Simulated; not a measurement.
Run report: Tl, single-point calculation

The run: single-point calculation of Tl (R-3m, 3 atoms in the cell). Method and program: DFT PBE, scalar-relativistic, plane waves, PAW; levels and slopes on a dense k mesh at the converged density, no spin polarisation.

The structure derives from a Materials Project entry. Figures and captions count atoms from 1; the log counts them from 0 in places.

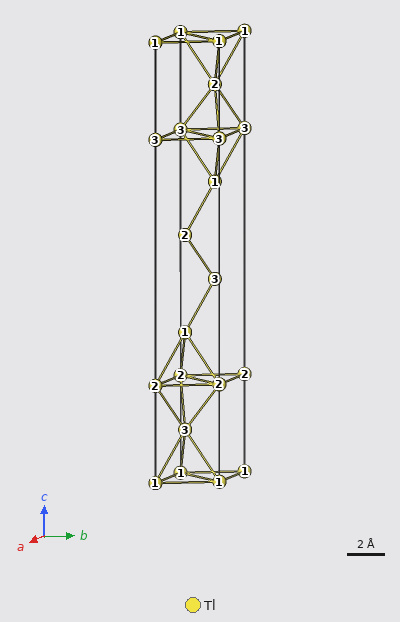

The structure as given in the input (ball-and-stick view of the cell 3 times as large as that of the calculation, set on its symmetry axes, seen slightly off an axis; atoms are numbered from 1 in the order of the input). Near neighbours in the crystal (not all of them lie inside the picture): Tl has 12 Tl at 3.38 to 3.56 Å.

### Input
```yaml
crystal:
  lattice:
    - [1.78105185, 1.02829076, 8.24041679]
    - [-1.78105185, 1.02829076, 8.24041679]
    - [0.0, -2.05658152, 8.24041679]
  atoms:
    - { symbol: Tl, position: [0.0, 0.0, 0.0] }
    - { symbol: Tl, position: [0.22094066, 0.22094066, 0.22094066] }
    - { symbol: Tl, position: [0.77905934, 0.77905934, 0.77905934] }
basis:
  ecutwfc: 420
kpoints:
  mp_grid: { grid: [18, 18, 18] }
hamiltonian:
  xc: pbe
scf:
  occupations: { method: gaussian, width: 0.05 }
output:
  forces: true
  eigenvalues: true
  eigenstates:
    nscf_kmesh: { grid: [18, 18, 18] }
    top_band: c6
    de_dk: true
    localisation: false
  stress: true
checkpoint:
  write: ck
  compress: false
  write_wavefunctions: false
  write_every: 100000
```

Machine: 1 thread of Intel Xeon (Sapphire Rapids), 64 GiB of memory available, shared host.

Command:
```bash
dft run input.yaml --threads 1 --pin off --max-ram 3072MiB --backend cpu --events-out ev --progress --plain --runs-dir out
```

### Output
```
basis.fft_grid_basis auto: the FFT boxes are laid along the combinations [[1, 0, -1], [0, 1, -1], [0, 0, 1]] of the cell's own vectors, 3.562, 3.562 and 8.493 Å long. The dense box has 24×24×60 points. Along the cell's own vectors, as sized, it would have 60×60×60, 6.25 times as many. Of the 12 symmetry operations that the crystal satisfies within crystal.symmetry.tolerance (time reversal apart; of a slab, those that keep its plane) the dense box along the cell's own vectors carries 12, and the one as laid loses 8 of those. basis.fft_grid_basis: typed keeps the cell's own vectors: state it where this run's energies or levels are differenced outside the engine with another run's, or held beside a run that keeps those vectors.
Engine: dft, x86_64-unknown-linux-gnu
Pseudopotentials: kind: paw
Pseudopotential: Tl, paw, valence charge 13, recommended cutoff 420 eV (normal), Tl.paw
Functional definition: PBE
  parameter kappa = 0.804
  parameter beta = 0.06672455060314922
  exchange = pbe_x(kappa = kappa, mu = beta*pi^2/3)
  correlation = pbe_c(beta = beta)
Crystal: 3 atoms, lattice volume = 90.551 Å³
Basis set: ecut = 420 eV, 1773 PW (Γ), FFT grids on a1−a3, a2−a3, a3, exchange–correlation on 48×48×120 points (8 copies of the dense FFT grid, shifted against one another)
Bands: 24, of which v1, the nominal top of the filled ones, is band 20 counted from 1 (19 counted from 0)
Symmetry: 12 space group operations
Space group: R-3m (ITA 166), of the structure as read, at distance tolerance 4.5e-5 Å
k-points: 580 of 5832
Non-local potential: Tl, projectors of the file, l = 0: 2, l = 1: 2, l = 2: 2, l = 3: 1
PAW form: soft (Blöchl's): semilocal exchange-correlation on the pseudo side does not see the compensation charge
PAW one-centre angular grid: Tl, 590 points (default); XC on 64 Gauss nodes
Initial density: superposition of atomic densities (neutral atoms: chi_scale 0, normalization atom), corrected by the library's trained network
Initial wavefunctions: pseudopotential atomic-orbital guess
Functional: x = pbe(κ = 0.804, μ = 0.2195149727645171), c = pbe(β = 0.06672455060314922)
SCF iter   1: F=—  HF=-34332.410440 eV  |F-HF|=—  |Δ(HF+E_count)|=         —  Δρ=8.08e-4  dr2=9.67e-4  ethr=1.77e-3  ⟨swp⟩=6.1  Hψ=62702  notcnv=0
preconditioner: auto → Kerker (q_TF=auto, 2.371 Å⁻¹)  [metal: Δε(μ)=0.007 eV  Ē_g=12.786 eV  σ=0.050 eV  W_gap=0.08  n_scr=24 (ndim 8)  ℏωp=24.4 eV  f_vac=0.000  D(μ)=1.58/eV (n_scr^D=4)]
SCF iter   2: F=—  HF=-34332.407239 eV  |F-HF|=—  |Δ(HF+E_count)|=   3.20e-3  Δρ=5.30e-4  dr2=4.55e-4  ethr=2.48e-6  ⟨swp⟩=2.1  Hψ=28166  notcnv=0
SCF iter   3: F=—  HF=-34332.407215 eV  |F-HF|=—  |Δ(HF+E_count)|=   2.46e-5  Δρ=1.81e-4  dr2=5.24e-5  ethr=1.17e-6  ⟨swp⟩=2.3  Hψ=20518  notcnv=0
SCF iter   4: F=—  HF=-34332.407208 eV  |F-HF|=—  |Δ(HF+E_count)|=   7.18e-6  Δρ=6.27e-5  dr2=4.17e-6  ethr=1.34e-7  ⟨swp⟩=2.8  Hψ=25086  notcnv=0
SCF iter   5: F=—  HF=-34332.407208 eV  |F-HF|=—  |Δ(HF+E_count)|=   1.45e-7  Δρ=1.57e-5  dr2=6.00e-7  ethr=1.07e-8  ⟨swp⟩=2.9  Hψ=24961  notcnv=0
SCF iter   6: F=—  HF=-34332.407208 eV  |F-HF|=—  |Δ(HF+E_count)|=   3.92e-7  Δρ=6.72e-6  dr2=5.51e-8  ethr=1.54e-9  ⟨swp⟩=2.2  Hψ=17752  notcnv=0
SCF iter   7: F=—  HF=-34332.407208 eV  |F-HF|=—  |Δ(HF+E_count)|=   1.67e-9  Δρ=1.49e-6  dr2=3.68e-9  ethr=1.41e-10  ⟨swp⟩=2.0  Hψ=24919  notcnv=0
SCF iter   8: F=—  HF=-34332.407208 eV  |F-HF|=—  |Δ(HF+E_count)|=  7.79e-10  Δρ=4.97e-7  dr2=3.18e-10  ethr=9.44e-12  ⟨swp⟩=2.6  Hψ=21951  notcnv=0
SCF iter   9: F=—  HF=-34332.407208 eV  |F-HF|=—  |Δ(HF+E_count)|=  3.64e-11  Δρ=1.12e-7  dr2=1.09e-11  ethr=1.00e-12  ⟨swp⟩=2.0  Hψ=24627  notcnv=0
SCF iter  10: F=-34332.407208 eV  HF=-34332.407208 eV  |F-HF|=7.28e-12  |Δ(HF+E_count)|=  7.28e-12  Δρ=2.95e-8  dr2=1.36e-12  ethr=1.00e-12  ⟨swp⟩=6.1  Hψ=57948  notcnv=0
SCF 1 converged in 10 iterations: F = -34332.407208 eV  dr2 = 1.36e-12
  greatest PAW one-centre occupation: 0.963 electrons in one spin orbital (limit 2), on the Tl atom at site 0 (counted from 0), in its partial waves of l = 2
```

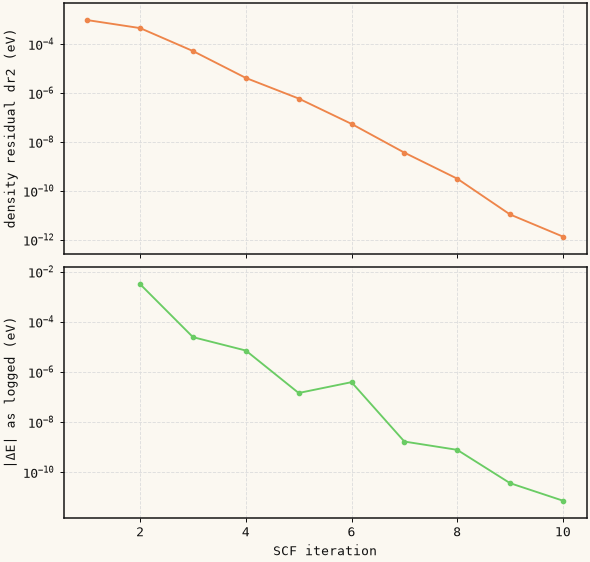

Convergence of the self-consistent field: density residual dr2 and size of the energy change against the SCF iteration. The residual falls at every step.

```
NSCF: frozen V_eff on 580 k-points
SCF converged after 10 iterations
Free energy (F): -34332.407208 eV
Harris-Foulkes:  -34332.407208 eV  (|F-HF|=7.28e-12)
Internal energy: -34332.405218 eV  (E = F + TS)
E sigma→0 (E₀):  -34332.406213 eV
Entropy (-TS):   -0.001990 eV (-0.663 meV/atom)
Fermi energy:    9.715864 eV
--- Per-component energies (eV) ---
  E_band       = -3.136895
  E_kinetic    = 1000.274808
  E_local      = -2721.531893  (includes V_loc(G=0)·N_el)
  E_nonlocal   = 951.387387
  E_hartree    = 1005.322143
  E_xc         = -692.056829
  E_vxc        = -426.201612  (∫ρ·V_xc dr)
  E_paw        = -30492.126078  (= ΣΔE_a)
  E_vpaw       = -817.709985  (= ΣTr[D̂ρ^β])
  E_aug_tail   = 0.000100  (compensation charges beyond the density's cutoff)
  E_ewald      = -3383.674855
  E_smearing   = -0.001990  (= −TS)
  E_closure    = 0.000000  (closes the sum)
  Σ components = -34332.407208   (vs F -34332.407208, Δ=0.00e0)
--- Forces (eV/Å), atoms counted from 1 ---
  atom   1  Tl     0.00000000     0.00000000     0.00000000
  atom   2  Tl    -0.00000000     0.00000000     0.01657446
  atom   3  Tl    -0.00000000    -0.00000000    -0.01657446
  max |Σ_I F_I| component: 1.04e-17 eV/Å
--- Stress (GPa, compression-positive) ---
        1.081509       0.000000       0.000000
        0.000000       1.081509      -0.000000
       -0.000000      -0.000000       1.483995
  P = ⅓ Tr σ = 1.2157 GPa (12.157 kbar)
--- Band table (eV; the first three rows and the last of 580) ---
  k-point 0: bands = ["-1.9888", "-1.9578", "-1.9027", "-1.9027", "-1.8552", "-1.8552", "-1.8267", "-1.8267", "-1.8224", "-1.7169", "-1.7169", "-1.4980", "-1.4980", "-1.4828", "-1.4828", "-0.0272", "2.4436", "2.5988", "10.6754", "10.7678", "17.3001", "17.3001", "17.3983", "17.3983"]
  k-point 1: bands = ["-1.9851", "-1.9516", "-1.9049", "-1.8953", "-1.8671", "-1.8450", "-1.8257", "-1.8192", "-1.8077", "-1.7201", "-1.7178", "-1.5129", "-1.4964", "-1.4879", "-1.4822", "0.0278", "2.4539", "2.6963", "10.5745", "10.9479", "16.5002", "16.9198", "16.9912", "17.2762"]
  k-point 2: bands = ["-1.9813", "-1.9493", "-1.9014", "-1.8773", "-1.8765", "-1.8252", "-1.8161", "-1.7980", "-1.7860", "-1.7243", "-1.7151", "-1.5452", "-1.5074", "-1.4925", "-1.4803", "0.1939", "2.5359", "2.9353", "10.5157", "11.2253", "15.0941", "15.7940", "16.4250", "16.8553"]
  k-point 579: bands = ["-2.0439", "-1.9037", "-1.9037", "-1.8645", "-1.8542", "-1.8542", "-1.8452", "-1.8333", "-1.8333", "-1.6650", "-1.6650", "-1.6028", "-1.6028", "-1.4231", "-1.4231", "0.5222", "0.6700", "4.8725", "7.1622", "16.0536", "16.2883", "16.8675", "16.8675", "18.3964"]
--- Fermi surface from the table of eigenstates, both spin states counted (twice the sheets' area in a run without spin) ---
  How far the three rows differ hints at the mesh's error and does not bound it.
  reading                E - E_F (eV)   area (Å⁻²)  resistivity times mean free path along x, y, z (Ω·m²), under one mean free path over the surface
  by tetrahedra                0.0001       25.510  1.3529e-15  1.3529e-15  9.7559e-16
  by the states' slopes       -0.0144       27.775  1.1983e-15  1.1983e-15  9.4644e-16
  on every second point        0.0213       24.146  1.4782e-15  1.4782e-15  9.8376e-16
```

### Key numbers

| quantity | value |
| --- | --- |
| outcome | converged |
| space group (tolerance 0.01 Å) | R-3m (166) |
| electrons treated | 39 |
| free energy | −34332.4072 eV |
| Fermi energy | 9.716 eV |
| pressure | 1.22 GPa |
| largest force (length of the vector) | 0.017 eV/Å |
| wall time | 94 s |
| peak memory | 1.1 GiB |

Spin–orbit coupling is left out, which matters for Tl.
